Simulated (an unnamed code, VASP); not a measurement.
# BaF2 (Frankdicksonite): VASP beside the unnamed code

Wanted: the spread between two codes on one cell, functional and k mesh. The cell comes out of the VASP series on this material, whose earlier steps may have relaxed, scaled or displaced it; both programs get it as it stands.

Main program and level: unnamed code; plane waves, with VASP 6.6.1 beside it; relaxation of cell and atoms at LDA and relaxation of cell and atoms at r2SCAN with rVV10.

## 1. The structure

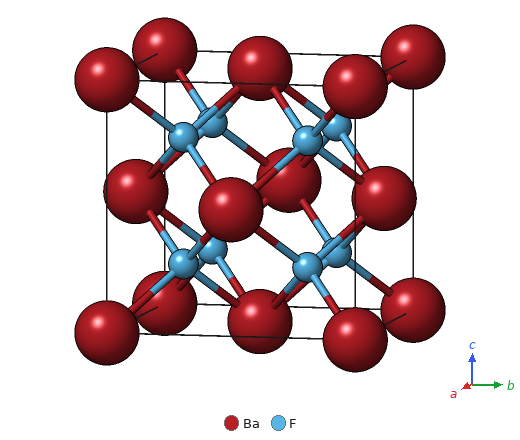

The cell as given, slightly off an axis (barium red, fluorine blue). This picture shows the conventional cell, with its axes. Some periodic images of atoms are drawn too.

## 2. The unnamed code: relaxation of cell and atoms, LDA

The unnamed code runs on its default PAW (the set named soft_2) files.

The relaxed volume is the usual yardstick between codes: its relative difference is about their pressure difference at one cell divided by the bulk modulus.

Contents of input.yaml:

```yaml
crystal:
  lattice:
    - [0.0, 3.0448410775, 3.0448410775]
    - [3.0448410775, 0.0, 3.0448410775]
    - [3.0448410775, 3.0448410775, 0.0]
  atoms:
    - { symbol: Ba, position: [0.0, 0.0, 0.0] }
    - { symbol: F, position: [0.75, 0.75, 0.75] }
    - { symbol: F, position: [0.25, 0.25, 0.25] }
hamiltonian:
  xc: lda
  pseudopotentials: { kind: paw }
kpoints:
  mp_grid: { grid: [6, 6, 6] }
scf:
  occupations: { method: gaussian, width: 0.03 }
relax:
  f_tol: 0.01
  max_steps: 60
  cell: { stress_tol: 0.05 }
output:
  forces: true
  stress: true
  write_density: true
  write_potential: true
  elf: true
  volumetric_format: npy
```

Run with:

```
$ dft run input.yaml --threads 4 --pin off --max-ram 9216MiB --backend cpu --events-out ev --progress --plain --runs-dir out
```

Numbers of over 12 decimals in the logs are rounded to 6 here.

Output:

```text
Engine: dft, aarch64-unknown-linux-gnu
Pseudopotentials: kind: paw
Pseudopotential: Ba, paw, valence charge 10, recommended cutoff 420 eV (normal), Ba.paw
Pseudopotential: F, paw, valence charge 7, recommended cutoff 420 eV (normal), F.paw
Functional definition: SPW92
  exchange = slater_x
  correlation = pw_c
Crystal: 3 atoms, lattice volume = 56.458 Å³
Basis set: ecut = 420 eV, 1067 PW (Γ)
Bands: 16, of which v1, the nominal top of the filled ones, is band 12 counted from 1 (11 counted from 0)
Symmetry: 48 space group operations
Space group: Fm-3m (ITA 225), of the structure as read, at distance tolerance 3.8e-5 Å
k-points: 16 of 216
Non-local potential: Ba, projectors of the file, l = 0: 3, l = 1: 2, l = 2: 2, l = 3: 2
Non-local potential: F, projectors of the file, l = 0: 2, l = 1: 2, l = 2: 1
PAW form: soft (Blöchl's): semilocal exchange-correlation on the pseudo side does not see the compensation charge
PAW frozen core: Ba, regenerated for the run's functional, and the local potential with it (the file was generated under x = pbe(κ = 0.804, μ = 0.219515), c = pbe(β = 0.066725))
PAW frozen core: F, regenerated for the run's functional, and the local potential with it (the file was generated under x = pbe(κ = 0.804, μ = 0.219515), c = pbe(β = 0.066725))
PAW one-centre angular grid: Ba, 194 points (default); XC on 64 Gauss nodes
PAW one-centre angular grid: F, 110 points (default); XC on 64 Gauss nodes
Initial density: superposition of atomic densities (neutral atoms: chi_scale 0, normalization atom), corrected by the library's trained network
Initial wavefunctions: pseudopotential atomic-orbital guess
Functional: x = slater, c = lda
SCF iter   1: F=—  HF=-7373.376432 eV  |F-HF|=—  |Δ(HF+E_count)|=         —  Δρ=1.66e-2  dr2=1.16e-1  ethr=1.77e-3  ⟨swp⟩=7.6  Hψ=1793  notcnv=0
preconditioner: auto → none  [insulator: Δε(μ)=6.438 eV  Ē_g=16.581 eV  σ=0.030 eV  W_gap=1.00  n_scr=14 (ndim 8)  ℏωp=24.2 eV  f_vac=0.129  D(μ)=0.00/eV (n_scr^D=0)  ε∞_Penn≈3.1]
SCF iter   2: F=—  HF=-7373.355434 eV  |F-HF|=—  |Δ(HF+E_count)|=   2.10e-2  Δρ=1.12e-2  dr2=3.89e-2  ethr=4.84e-4  ⟨swp⟩=2.9  Hψ=642  notcnv=0
SCF iter   3: F=—  HF=-7373.343847 eV  |F-HF|=—  |Δ(HF+E_count)|=   1.16e-2  Δρ=1.45e-3  dr2=5.55e-4  ethr=1.62e-4  ⟨swp⟩=2.5  Hψ=450  notcnv=0
SCF iter   4: F=—  HF=-7373.343695 eV  |F-HF|=—  |Δ(HF+E_count)|=   1.52e-4  Δρ=1.56e-4  dr2=6.12e-6  ethr=2.31e-6  ⟨swp⟩=2.0  Hψ=535  notcnv=0
SCF iter   5: F=—  HF=-7373.343693 eV  |F-HF|=—  |Δ(HF+E_count)|=   2.48e-6  Δρ=1.07e-5  dr2=5.53e-8  ethr=2.55e-8  ⟨swp⟩=2.1  Hψ=431  notcnv=0
SCF iter   6: F=-7373.343693 eV  HF=-7373.343693 eV  |F-HF|=1.02e-9  |Δ(HF+E_count)|=   2.08e-8  Δρ=2.68e-6  dr2=2.17e-9  ethr=2.30e-10  ⟨swp⟩=5.9  Hψ=1599  notcnv=0
SCF 1 converged in 6 iterations: F = -7373.343693 eV  dr2 = 2.17e-9
  greatest PAW one-centre occupation: 0.956 electrons in one spin orbital (limit 2), on the Ba atom at site 0 (counted from 0), in its partial waves of l = 0
relax step   1: F+E_penalty+E_count = -7373.34369260 eV  Δ(F+E_penalty+E_count) = +0.000e0 eV  max|allowed force component| = 2.005e-17 eV/Å  Δτ_max = 0.0000 Å  P = -1.526 GPa  Ω = 56.458 Å³  (6 SCF iters, dr2 threshold 1.00e-7 eV, accepted)
[...]
relax step   2: F+E_penalty+E_count = -7373.34983192 eV  Δ(F+E_penalty+E_count) = -6.139e-3 eV  max|allowed force component| = 7.209e-17 eV/Å  Δτ_max = 0.0000 Å  P = +2.129 GPa  Ω = 53.888 Å³  energy of the carried Pulay correction = +9.873e-3 eV  (5 SCF iters, dr2 threshold 3.00e-7 eV, rejected (line search))
[...]
relax step   3: F+E_penalty+E_count = -7373.35339902 eV  Δ(F+E_penalty+E_count) = -9.706e-3 eV  max|allowed force component| = 6.515e-17 eV/Å  Δτ_max = 0.0000 Å  P = -0.059 GPa  Ω = 55.356 Å³  energy of the carried Pulay correction = +4.178e-3 eV  (7 SCF iters, accepted)
[...]
relax step   4: F+E_penalty+E_count = -7373.35357167 eV  Δ(F+E_penalty+E_count) = -1.727e-4 eV  max|allowed force component| = 6.862e-17 eV/Å  Δτ_max = 0.0000 Å  P = +0.002 GPa  Ω = 55.313 Å³  energy of the carried Pulay correction = +4.343e-3 eV  (4 SCF iters, dr2 threshold 8.57e-9 eV, accepted)
[...]
relax step   5: F+E_penalty+E_count = -7373.34995753 eV  Δ(F+E_penalty+E_count) = +3.614e-3 eV  max|allowed force component| = 7.787e-17 eV/Å  Δτ_max = 0.0000 Å  P = -0.134 GPa  Ω = 55.313 Å³  stress off target by 1.34e-1 GPa  SCF on the basis re-selected at this cell (its energy is not comparable with the rows above)  (6 SCF iters)
[...]
relax step   6: F+E_penalty+E_count = -7373.35034982 eV  Δ(F+E_penalty+E_count) = -3.923e-4 eV  max|allowed force component| = 7.556e-17 eV/Å  Δτ_max = 0.0000 Å  P = -0.006 GPa  Ω = 55.219 Å³  energy of the carried Pulay correction = +3.514e-4 eV  (4 SCF iters, dr2 threshold 4.47e-8 eV, accepted)
[...]
relax step   7: F+E_penalty+E_count = -7373.35000961 eV  Δ(F+E_penalty+E_count) = +3.402e-4 eV  max|allowed force component| = 5.860e-17 eV/Å  Δτ_max = 0.0000 Å  P = -0.012 GPa  Ω = 55.219 Å³  stress off target by 1.21e-2 GPa  SCF on the basis re-selected at this cell (its energy is not comparable with the rows above)  (5 SCF iters)
basis re-selected at this cell: Δ(F+E_penalty+E_count) = +3.402e-4 eV, ΔP = -0.006 GPa vs the last step (what re-selecting the basis moved, of the pressure what is left beyond the Pulay correction that the steps carried, after the strain that the cell walked since its last selection, with what the two solves' SCF thresholds leave and, on support functions, any second-order correction that the steps lacked; it is no m [...]
SCF converged after 5 iterations
Free energy (F): -7373.350010 eV
Harris-Foulkes:  -7373.350010 eV  (|F-HF|=9.09e-13)
Internal energy: -7373.350010 eV  (E = F + TS)
E sigma→0 (E₀):  -7373.350010 eV
Fermi energy:    6.820626 eV
--- Per-component energies (eV) ---
  E_band       = -91.524109
  E_kinetic    = 582.236097
  E_local      = -1495.858601  (includes V_loc(G=0)·N_el)
  E_nonlocal   = 211.545051
  E_hartree    = 561.958764
  E_xc         = -325.213842
  E_vxc        = -340.786681  (∫ρ·V_xc dr)
  E_paw        = -5432.625114  (= ΣΔE_a)
  E_vpaw       = -172.581582  (= ΣTr[D̂ρ^β])
  E_aug_tail   = 0.004041  (compensation charges beyond the density's cutoff)
  E_ewald      = -1475.905426
  E_core_change = 0.509019  (= ΣΔE_core)
  E_smearing   = -0.000000  (= −TS)
  E_closure    = -0.000000  (closes the sum)
  Σ components = -7373.350010   (vs F -7373.350010, Δ=0.00e0)
--- Forces (eV/Å), atoms counted from 1 ---
  atom   1  Ba     0.00000000    -0.00000000    -0.00000000
  atom   2  F      0.00000000    -0.00000000    -0.00000000
  atom   3  F      0.00000000     0.00000000     0.00000000
  max |Σ_I F_I| component: 6.94e-18 eV/Å
--- Stress (GPa, compression-positive) ---
       -0.012137       0.000000      -0.000000
        0.000000      -0.012137       0.000000
       -0.000000       0.000000      -0.012137
  P = ⅓ Tr σ = -0.0121 GPa (-0.121 kbar)
--- Band table (eV; the first three rows and the last of 16) ---
  k-point 0: bands = [... 8 lower, 1.6638, 3.2925, 3.2925, 3.2925, 10.2231, 12.9032, 12.9032, 15.4734]
  k-point 1: bands = [... 8 lower, 2.0127, 3.0934, 3.2658, 3.2658, 10.8602, 12.8720, 12.8720, 15.0902]
  k-point 2: bands = [... 8 lower, 2.6681, 2.8267, 3.2506, 3.2506, 11.9776, 12.8729, 12.8729, 14.0881]
  k-point 15: bands = [... 8 lower, 3.0063, 3.0151, 3.1226, 3.1398, 10.8213, 13.2442, 13.8106, 14.4750]
--- Relaxed structure (5 steps of the walk, 4 accepted, 2 SCFs on fresh bases) ---
  F+E_penalty+E_count = -7373.35000961 eV   max|allowed force component| = 5.860e-17 eV/Å   (the final SCF, on the basis selected at the relaxed cell)
  cell:  # Å, volume = 55.2191 Å³
    - [0, 3.022408, 3.022408]
    - [3.022408, 0, 3.022408]
    - [3.022408, 3.022408, 0]
  atoms:
    - { symbol: Ba, position: [0, 0, 0] }
    - { symbol: F, position: [0.750000, 0.750000, 0.750000] }
    - { symbol: F, position: [0.25, 0.25, 0.25] }
```

Wall time 1.9 s (4 threads of Arm Neoverse V2, shared host); peak memory 0.43 GiB; 6 s of CPU time.

## 3. VASP: relaxation of cell and atoms, LDA

The same cell, functional (in two slightly different forms), mesh and smearing now go to VASP, with its own data sets and cutoff.

Lines of VASP's logs that name or quote its potential files are left out.

Contents of INCAR:

```
SYSTEM = BaF2
PREC = Accurate
ENCUT = 520
EDIFF = 1E-06
NELM = 100
ISMEAR = 0
SIGMA = 0.03
LREAL = .FALSE.
ALGO = Normal
GGA = CA
NBANDS = 18
LORBIT = 11
LWAVE = .FALSE.
LCHARG = .FALSE.
KPAR = 4
IBRION = 2
NSW = 50
ISIF = 3
EDIFFG = -0.006
```

Contents of POSCAR:

```
BaF2
1.0
    0.0000000000      3.0448410775      3.0448410775
    3.0448410775      0.0000000000      3.0448410775
    3.0448410775      3.0448410775      0.0000000000
Ba F
1 2
Direct
    0.0000000000      0.0000000000      0.0000000000
    0.7500000000      0.7500000000      0.7500000000
    0.2500000000      0.2500000000      0.2500000000
```

Contents of KPOINTS:

```
Automatic mesh
0
Gamma
6 6 6
0 0 0
```

PAW data sets: Ba_sv and F (LDA family, release 64).

Run with:

```
$ mpirun -np 4 vasp_std
```

Output:

```text
[banner, memory and clock lines left out]
running    4 mpi-ranks, on    1 nodes
 distrk:  each k-point on    1 cores,    4 groups
 distr:  one band on    1 cores,    1 groups

 POSCAR found type information on POSCAR BaF
 POSCAR found :  2 types and       3 ions
 LDA part: xc-table for (Slater(with rela. corr.)+CA(PZ))
 , standard interpolation
 POSCAR, INCAR and KPOINTS ok, starting setup
 FFT: planning ... GRIDC
 FFT: planning ... GRID_SOFT
 FFT: planning ... GRID
 WAVECAR not read
 entering main loop
       N       E                     dE             d eps       ncg     rms          rms(c)
DAV:   1     0.146382253434E+03    0.14638E+03   -0.13214E+04   576   0.126E+03
DAV:   2    -0.133061965049E+02   -0.15969E+03   -0.15590E+03   698   0.276E+02
DAV:   3    -0.202212075186E+02   -0.69150E+01   -0.68883E+01   734   0.582E+01
DAV:   4    -0.203368546439E+02   -0.11565E+00   -0.11558E+00   726   0.681E+00
DAV:   5    -0.203408592062E+02   -0.40046E-02   -0.40040E-02   770   0.847E-01    0.861E+00
DAV:   6    -0.187050169809E+02    0.16358E+01   -0.72963E+00   600   0.218E+01    0.474E+00
DAV:   7    -0.186559425624E+02    0.49074E-01   -0.31357E-01   624   0.424E+00    0.237E+00
DAV:   8    -0.186243026232E+02    0.31640E-01   -0.51778E-02   680   0.224E+00    0.311E-01
DAV:   9    -0.186251101406E+02   -0.80752E-03   -0.93275E-03   748   0.608E-01    0.120E-01
DAV:  10    -0.186259601824E+02   -0.85004E-03   -0.15483E-03   596   0.286E-01    0.494E-02
DAV:  11    -0.186259126731E+02    0.47509E-04   -0.28877E-04   654   0.126E-01    0.187E-02
DAV:  12    -0.186259189864E+02   -0.63133E-05   -0.47230E-05   640   0.476E-02    0.118E-02
DAV:  13    -0.186259152471E+02    0.37393E-05   -0.16149E-05   664   0.275E-02    0.178E-03
DAV:  14    -0.186259152566E+02   -0.94547E-08   -0.32143E-07   364   0.480E-03
   1 F= -.18625915E+02 E0= -.18625915E+02  d E =-.186259E+02
 curvature:   0.00 expect dE= 0.000E+00 dE for cont linesearch  0.000E+00
 trial: gam= 0.00000 g(F)=  0.440E-49 g(S)=  0.849E-07 ort = 0.000E+00 (trialstep = 0.100E+01)
 search vector abs. value=  0.850E-07
 reached required accuracy - stopping structural energy minimisation
```

OUTCAR, selected parts (step 3):

```text
ion  position               nearest neighbor table
   1  0.000  0.000  0.000-   2 2.64   2 2.64   2 2.64   2 2.64   3 2.64   3 2.64   3 2.64   3 2.64

  LATTYP: Found a face centered cubic cell.
 ALAT       =     6.0896821550

 Subroutine GETGRP returns: Found 48 space group operations
 (whereof 48 operations were pure point group operations)

The static configuration has the point symmetry O_h .

 Found     16 irreducible k-points:

   k-points           NKPTS =     16   k-points in BZ     NKDIM =     16   number of bands    NBANDS=     18

   dimension x,y,z NGX =    32 NGY =   32 NGZ =   32
   dimension x,y,z NGXF=    64 NGYF=   64 NGZF=   64

   ENCUT  =  520.0 eV  38.22 Ry    6.18 a.u.   8.01  8.01  8.01*2*pi/ulx,y,z

   NELECT =      24.0000    total number of electrons

 k-points in reciprocal lattice and weights: Automatic mesh
   0.00000000  0.00000000  0.00000000       0.005
   0.16666667  0.00000000  0.00000000       0.037
   0.33333333  0.00000000  0.00000000       0.037
   0.50000000  0.00000000  0.00000000       0.019
   0.16666667  0.16666667  0.00000000       0.028
   0.33333333  0.16666667  0.00000000       0.111
   0.50000000  0.16666667  0.00000000       0.111
  -0.33333333  0.16666667  0.00000000       0.111
  -0.16666667  0.16666667  0.00000000       0.056
[...]
-0.33333333  0.33333333  0.16666667       0.111
  -0.33333333  0.50000000  0.16666667       0.056

 average (electrostatic) potential at core
       1 -35.9541       2 -77.3582       3 -77.3582

 E-fermi :  -2.1042

 k-point     1 :       0.0000    0.0000    0.0000
  band No.  band energies     occupation
    ...
      8      -3.9598      2.00000
      9      -3.9598      2.00000
     10      -2.3451      2.00000
     11      -2.3451      2.00000
     12      -2.3451      2.00000
     13       4.3807      0.00000
     14       7.0294      0.00000
     15       7.0294      0.00000
     16       9.5230      0.00000
     17       9.5230      0.00000
    ...

 k-point     2 :       0.1667    0.0000    0.0000
  band No.  band energies     occupation
    ...
      8      -3.8299      2.00000
      9      -3.6227      2.00000
     10      -2.5501      2.00000
     11      -2.3790      2.00000
     12      -2.3790      2.00000
     13       5.0111      0.00000
     14       7.0139      0.00000
     15       7.0139      0.00000
     16       9.1831      0.00000
     17       9.5464      0.00000
    ...

 k-point     3 :       0.3333    0.0000    0.0000
  band No.  band energies     occupation
    ...
      8      -3.6023      2.00000
      9      -2.9746      2.00000
     10      -2.8375      2.00000
     11      -2.4085      2.00000
     12      -2.4085      2.00000
     13       6.1637      0.00000
     14       7.0159      0.00000
     15       7.0159      0.00000
     16       8.3670      0.00000
     17       9.6390      0.00000
    ...

  Total        0.0013262      0.0013262      0.0013262      0.0000000      0.0000000      0.0000000
  in kB        0.0376367      0.0376367      0.0376367      0.0000000      0.0000000      0.0000000
  external PRESSURE =       0.0376367 kB  Pullay stress =       0.0000000 kB

  energy-cutoff  :      520.00
  volume of cell :       56.46
      direct lattice vectors                 reciprocal lattice vectors
     0.000000000  3.044841078  3.044841078    -0.164212183  0.164212183  0.164212183
     3.044841078  0.000000000  3.044841078     0.164212183 -0.164212183  0.164212183
     3.044841078  3.044841078  0.000000000     0.164212183  0.164212183 -0.164212183

 POSITION                                       TOTAL-FORCE (eV/Angst)
 -----------------------------------------------------------------------------------
      0.00000      0.00000      0.00000         0.000000      0.000000     -0.000000
      4.56726      4.56726      4.56726        -0.000000     -0.000000     -0.000000
      1.52242      1.52242      1.52242         0.000000      0.000000      0.000000
 -----------------------------------------------------------------------------------
    total drift:                               -0.000000     -0.000000      0.000000

  FREE ENERGIE OF THE ION-ELECTRON SYSTEM (eV)
  ---------------------------------------------------
  free  energy   TOTEN  =       -18.6259152566 eV

  energy  without entropy=      -18.6259152566  energy(sigma->0) =      -18.62591526

 reached required accuracy - stopping structural energy minimisation

 total charge
# of ion       s       p       d       tot
------------------------------------------
    1        1.999   5.639   0.268   7.906
    2        1.727   4.344   0.000   6.071
    3        1.727   4.344   0.000   6.071
--------------------------------------------------
tot          5.454  14.327   0.268  20.049

[... 3 further parts left out ...]
```

CONTCAR:

```
BaF2
   1.00000000000000
     0.0000000000000000    3.0448410775000001    3.0448410775000001
     3.0448410775000001    0.0000000000000000    3.0448410775000001
     3.0448410775000001    3.0448410775000001    0.0000000000000000
  Ba              F
     1     2
Direct
     0.0000000000000000    0.0000000000000000    0.0000000000000000
     0.7500000000000000    0.7500000000000000    0.7500000000000000
     0.2500000000000000    0.2500000000000000    0.2500000000000000
```

## 4. Side by side

Known differences besides the PAW data sets themselves: the two LDA forms differ slightly; both relaxations stop at a tolerance, which leaves soft axes loose, and VASP keeps its plane-wave basis; the cutoff is 420 eV in the unnamed code and 520 eV in VASP; the unnamed code makes its cores anew for this functional, VASP keeps those of its LDA data sets; the unnamed code adds a Pulay correction to the stress that steers its cell, VASP none. Total energies have different zeros and are not compared.

Compared:

```csv
quantity,unnamed code,VASP,difference
volume (Å³),55.22,56.46,-2.19 %
"edge a after relaxation, in the typed setting (Å)",4.274,4.306,-0.74 %
```

The walks stopped with -0.01 GPa left in the unnamed code and 0.00 GPa in VASP; each walk ends within a tolerance, so the volume difference is uncertain by about these residues over the bulk modulus, most in soft cells.

A further unnamed-code single point at VASP's end cell gives -1.53 GPa where VASP has 0.00 GPa.

[end of part 1 of 2]

[Lines on the potential files, build, host, timing and source positions are cut from VASP's logs without a mark.]

[Logs are printed without paths, hosts, clocks, repeated set-up lines and the standing remarks that a program may print on its own settings, such as how far it seeks lower states.]

[Hosts, paths, dates, database ids (printed as entryN), source tags and the programs' standing remarks are cut or masked in the printed files.]
